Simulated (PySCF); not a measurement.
# CF3CH2CF3: NMR shifts in gas and solvents

Aim: compute the NMR shifts of CF3CH2CF3 (`FC(F)(F)CC(F)(F)F`), and see what a dielectric continuum does where one was used.

Programs: PySCF 2.14.0, with density-fitted response routines of our own. Each step states its level of theory. These are calculated values for one molecule, in the gas phase or a continuum, unless marked as measured. Atoms count from 0, in the outputs and in this text.

**Experimental background.**

From G. Saielli, R. Bini, A. Bagno, Computational 19F NMR. 2. Organic compounds, RSC Adv. 2014, ESI (exp. from Berger-Braun-Kalinowski 1994 and Everett 1995): ¹⁹F shift of F0, F2, F3, F6, F7, F8 against CFCl3 (phase not stated) -63.6 ppm.

How close the calculation comes is told below.

**1. Starting geometry**

11 atoms, charge 0, multiplicity 1; geometry from: GFN2-xTB. The atoms were then displaced at random by about 0.01 Å, so the start is not that level's minimum.

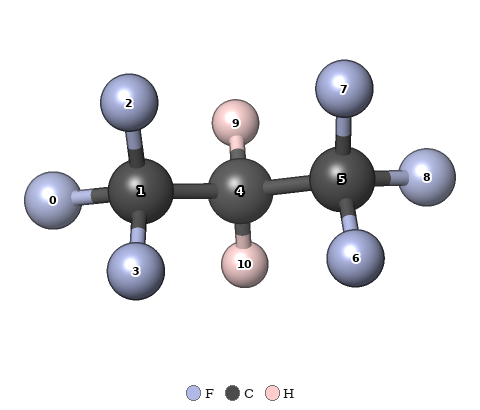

As it starts; fluorine light blue, carbon dark grey, hydrogen pink, atoms numbered.

**2. Optimising the geometry at PBE0-D3(BJ)/def2-TZVP**

The job: settings as JSON, then the geometry in Å.

```
{"job": {"xc": "PBE0", "basis": "def2-TZVP", "d3": "d3bj", "grid": 2, "shake": 0.01, "kind": "geom"}, "charge": 0, "multiplicity": 1}
F      2.326310    -0.075480    -0.737260
C      1.163600     0.472370    -0.268450
F      1.440720     1.021850     0.904950
F      0.859580     1.467870    -1.095570
C      0.096410    -0.613020    -0.176450
C     -1.236320    -0.080780     0.364920
F     -1.755370     0.854960    -0.410380
F     -1.117340     0.424780     1.591900
F     -2.123180    -1.080840     0.448610
H      0.458040    -1.391530     0.515970
H     -0.074340    -1.026010    -1.153910
```

Started as:

```
$ OMP_NUM_THREADS=1 python probes_run.py task.json out
```

One launch serves the whole session: the jobs run in the order shown.

Log:

```text
step   0  E = -714.23153889  max force = 0.018678
step   1  E = -714.23185176  max force = 0.009424
step   2  E = -714.23329535  max force = 0.003595
step   3  E = -714.23341295  max force = 0.001382
step   4  E = -714.23344005  max force = 0.000813
step   5  E = -714.23344426  max force = 0.000391
optimisation converged
```

It took 3.4 min on 1 thread of Arm Neoverse V2, shared host; peak memory 1.6 GiB.

Step by step:

```csv
step,energy from step 0 (eV),largest force component (eV/Å)
0,0.0000,0.9605
1,-0.0085,0.4846
2,-0.0478,0.1849
3,-0.0510,0.0711
4,-0.0517,0.0418
5,-0.0518,0.0201
```

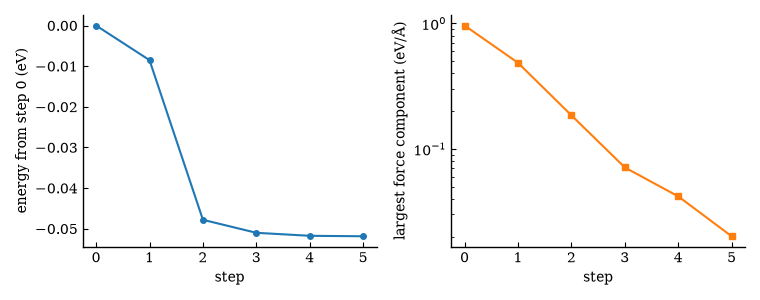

Energy and force, step by step.

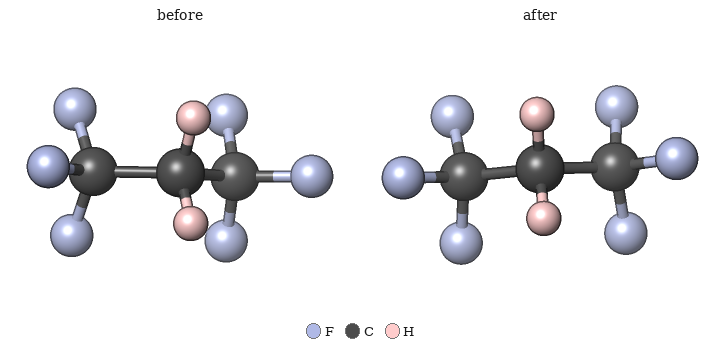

Before and after, at one scale.

Close pairs (by a distance rule), those that changed most:

```csv
bond,before (Å),after (Å),change (Å)
F0–C1,1.368,1.340,-0.028
C4–C5,1.534,1.513,-0.021
C4–H10,1.075,1.090,+0.015
C4–H9,1.103,1.090,-0.013
C5–F6,1.321,1.333,+0.012
C1–C4,1.525,1.513,-0.012
C1–F2,1.325,1.333,+0.008
C1–F3,1.330,1.334,+0.004
```

The end geometry stands in the next job.

```csv
at the end point,value
point group (found at 0.08 Å tolerance),C2v
"rotational constants (GHz, main isotopes)","2.917, 1.061, 1.047"
dipole moment (D),1.92
```

**3. Nuclear shieldings: PBE0/pcSseg-2**

The job: settings as JSON, then the geometry in Å.

```
{"job": {"kind": "nmr", "xc": "PBE0", "basis": "pcSseg-2"}, "charge": 0, "multiplicity": 1}
F      2.161921    -0.881934    -0.614597
C      1.272834     0.060118    -0.271601
F      1.717511     0.644946     0.840534
F      1.267574     0.976955    -1.240349
C     -0.082056    -0.586875    -0.084820
C     -1.206745     0.336186     0.328954
F     -1.429478     1.296796    -0.568569
F     -0.979356     0.921450     1.505106
F     -2.335088    -0.376720     0.445562
H      0.014627    -1.363661     0.673863
H     -0.362736    -1.055013    -1.028569
```

Method: GIAO PBE0/pcSseg-2 NMR shielding, non-relativistic, gas phase.

Log:

```text
coarse grid: 11016 points
cycle   1  E = -713.9815941587  dE =  1.622e+00  |g| = 1.245e+00  |ddm| = 2.316e+00
cycle   2  E = -713.7052109101  dE =  2.764e-01  |g| = 1.893e+00  |ddm| = 1.207e+00
cycle   3  E = -714.2247251613  dE = -5.195e-01  |g| = 8.144e-02  |ddm| = 7.332e-01
cycle   4  E = -714.2256320490  dE = -9.069e-04  |g| = 4.622e-02  |ddm| = 7.613e-02
cycle   5  E = -714.2260575429  dE = -4.255e-04  |g| = 6.604e-03  |ddm| = 2.935e-02
cycle   6  E = -714.2260622480  dE = -4.705e-06  |g| = 2.834e-03  |ddm| = 3.320e-03
final grid: 113992 points
cycle   7  E = -714.2199144894  dE = -1.365e-04  |g| = 7.453e-03  |ddm| = 4.034e-02
cycle   8  E = -714.2199058695  dE =  8.620e-06  |g| = 1.082e-02  |ddm| = 8.471e-03
cycle   9  E = -714.2199240655  dE = -1.820e-05  |g| = 6.213e-04  |ddm| = 4.805e-03
cycle  10  E = -714.2199241180  dE = -5.247e-08  |g| = 2.839e-04  |ddm| = 5.584e-04
cycle  11  E = -714.2199241316  dE = -1.362e-08  |g| = 8.388e-05  |ddm| = 2.035e-04
cycle  12  E = -714.2199241325  dE = -8.804e-10  |g| = 2.696e-05  |ddm| = 4.333e-05
converged SCF energy = -714.2199241325

GIAO shielding tensors (ppm)
atom      isotropic    diamagn.    paramagn.     s11        s22        s33       span
  0 F      242.034     466.754    -224.720    156.515    231.719    337.868    181.354
  1 C       51.013     239.632    -188.619     47.310     52.259     53.468      6.158
  2 F      252.781     468.676    -215.895    166.878    261.802    329.662    162.784
  3 F      251.775     468.638    -216.863    165.548    259.523    330.253    164.706
  4 C      143.565     249.443    -105.878    127.648    139.492    163.556     35.908
  5 C       51.051     239.659    -188.608     47.326     52.312     53.515      6.189
  6 F      252.359     468.674    -216.315    166.224    260.916    329.936    163.712
  7 F      252.375     468.655    -216.280    166.394    260.743    329.988    163.593
  8 F      242.229     466.773    -224.543    156.815    232.027    337.846    181.032
  9 H       28.852      30.681      -1.829     25.083     29.031     32.443      7.360
 10 H       28.848      30.703      -1.855     25.125     29.015     32.405      7.280
```

It took 77 s on 1 thread of Arm Neoverse V2, shared host; peak memory 1.4 GiB.

The references, computed at this level on geometries of the same kind, shield at (ppm): ¹H TMS 31.52, ¹³C TMS 186.0, ¹⁹F CFCl3 174.3. Their shielding less the atom's gives the shift. The references are single molecules in the gas phase, so shifts against H2O, NH3, PH3, H3PO4 or CFCl3 are not on the usual liquid scales and can be off by tens of ppm. Atoms listed in one row are averaged.

```csv
atoms,environment,σ (ppm),δ (ppm),measured
"C1, C5",CF3 carbon,51.0,135.0,–
C4,sp3 CH2,143.6,42.5,–
"H9, H10",hydrogen on an sp3 CH2,28.85,2.67,–
"F0, F2, F3, F6, F7, F8",fluorine of a CF3 group,248.9,-74.6,-63.6
```

Sources of the measured values: G. Saielli, R. Bini, A. Bagno, Computational 19F NMR. 2. Organic compounds, RSC Adv. 2014, ESI (exp. from Berger-Braun-Kalinowski 1994 and Everett 1995), against CFCl3.

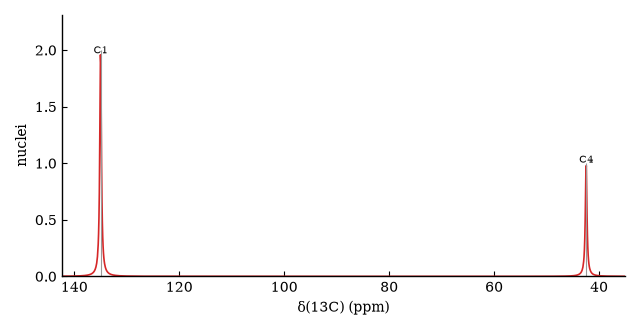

¹³C lines at the computed shifts, without couplings. Lines are broadened to a width of 0.37 ppm (Lorentzian).

The run also stored atomic charges by several schemes (e):

```csv
atoms,Mulliken,IAO,Hirshfeld,ESP fit
"F0, F2, F3, F6, F7, F8",-0.23,-0.28,-0.09,-0.19
"C1, C5",0.68,0.83,0.25,0.65
C4,-0.11,-0.38,-0.12,-0.64
```

Mulliken charges:

```csv
atom,value (e)
F0,-0.24
C1,0.68
F2,-0.23
F3,-0.23
C4,-0.11
C5,0.68
F6,-0.23
F7,-0.23
F8,-0.24
H9,0.07
H10,0.07
```

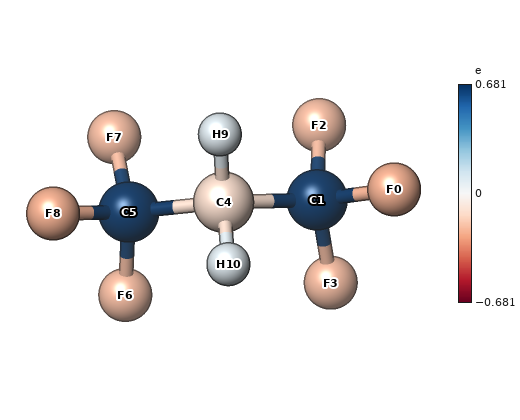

Mulliken charges, as colours on the atoms.

Mayer bond orders: F0–C1 1.02, C1–F2 1.04, C1–F3 1.04, C1–C4 0.98, C4–C5 0.98, C5–F6 1.04, C5–F7 1.04, C5–F8 1.02.

The fields below are evaluated on a grid from the run's orbitals.

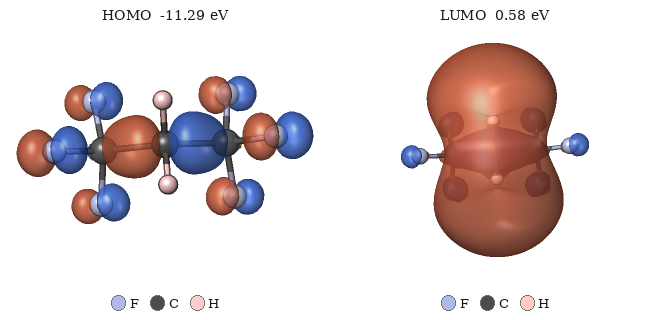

PBE0/pcSseg-2 orbitals near the gap, drawn at the value that encloses 70 % of each; the two colours are the two signs.

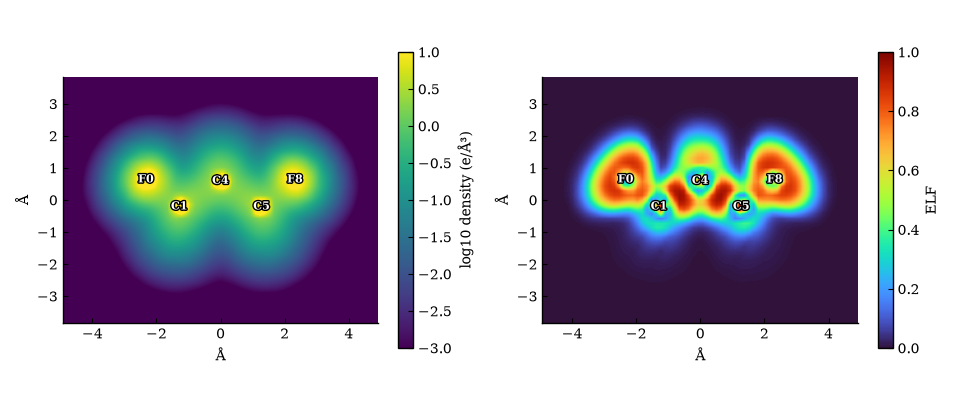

Density (left) and ELF (right) in a plane through or near 5 of the atoms.

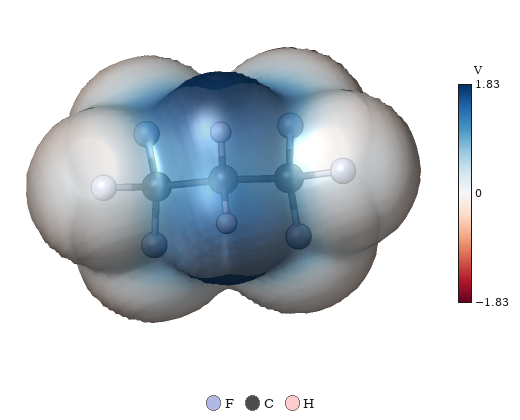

Electrostatic potential on the surface of density 0.002 e/bohr³; red is low, blue high. It runs, from the 1st to the 99th percentile, from -0.35 V near F3 to 1.83 V near H9.

**4. Shielding tensors: KT3/pcSseg-2**

The job, as its differences from that of step 3:

```diff
@@ -1,2 +1,2 @@
-{"job": {"kind": "nmr", "xc": "PBE0", "basis": "pcSseg-2"}, "charge": 0, "multiplicity": 1}
+{"job": {"kind": "nmr", "xc": "KT3", "basis": "pcSseg-2", "pop": false}, "charge": 0, "multiplicity": 1}
 F      2.161921    -0.881934    -0.614597
```

With the program's defaults for keys left out, this is: GIAO KT3/pcSseg-2 NMR shielding, non-relativistic, gas phase.

Log:

```text
coarse grid: 11016 points
cycle   1  E = -723.4093750728  dE =  1.587e+00  |g| = 1.545e+00  |ddm| = 2.298e+00
cycle   2  E = -722.5069296079  dE =  9.024e-01  |g| = 2.907e+00  |ddm| = 1.871e+00
cycle   3  E = -723.7525203058  dE = -1.246e+00  |g| = 1.753e-01  |ddm| = 1.324e+00
cycle   4  E = -723.7577977374  dE = -5.277e-03  |g| = 9.388e-02  |ddm| = 2.186e-01
cycle   5  E = -723.7597325792  dE = -1.935e-03  |g| = 1.963e-02  |ddm| = 7.555e-02
cycle   6  E = -723.7597882798  dE = -5.570e-05  |g| = 8.159e-03  |ddm| = 1.462e-02
cycle   7  E = -723.7597974549  dE = -9.175e-06  |g| = 2.162e-03  |ddm| = 4.580e-03
final grid: 113992 points
cycle   8  E = -723.7486872336  dE = -5.753e-04  |g| = 4.366e-02  |ddm| = 1.417e-01
cycle   9  E = -723.7481592199  dE =  5.280e-04  |g| = 7.376e-02  |ddm| = 4.594e-02
cycle  10  E = -723.7489352917  dE = -7.761e-04  |g| = 4.400e-03  |ddm| = 3.071e-02
cycle  11  E = -723.7489392583  dE = -3.967e-06  |g| = 8.387e-04  |ddm| = 3.984e-03
cycle  12  E = -723.7489393551  dE = -9.679e-08  |g| = 4.764e-04  |ddm| = 8.308e-04
cycle  13  E = -723.7489393904  dE = -3.532e-08  |g| = 8.115e-05  |ddm| = 2.747e-04
cycle  14  E = -723.7489393914  dE = -9.816e-10  |g| = 2.281e-05  |ddm| = 5.794e-05
converged SCF energy = -723.7489393914

GIAO shielding tensors (ppm)
atom      isotropic    diamagn.    paramagn.     s11        s22        s33       span
  0 F      231.528     468.409    -236.880    147.902    215.597    331.086    183.184
  1 C       49.868     240.913    -191.045     43.996     52.121     53.485      9.489
  2 F      242.369     471.030    -228.661    158.832    245.383    322.891    164.058
  3 F      241.378     470.985    -229.606    157.470    243.196    323.469    165.999
  4 C      142.147     250.754    -108.608    126.246    138.280    161.914     35.668
  5 C       49.905     240.939    -191.034     44.013     52.173     53.528      9.515
  6 F      241.961     471.025    -229.064    158.176    244.539    323.168    164.992
  7 F      241.961     471.002    -229.041    158.313    244.366    323.202    164.889
  8 F      231.726     468.429    -236.703    148.207    215.903    331.070    182.863
  9 H       28.914      31.289      -2.375     25.296     29.249     32.198      6.902
 10 H       28.910      31.316      -2.406     25.337     29.233     32.160      6.823
```

It took 88 s on 1 thread of Arm Neoverse V2, shared host; peak memory 1.3 GiB.

Key values: δ C1 133.4, C4 41.1, F0 -93.0, H9 2.72 ppm (means over like atoms).

(Part 1 of 2 ends here.)
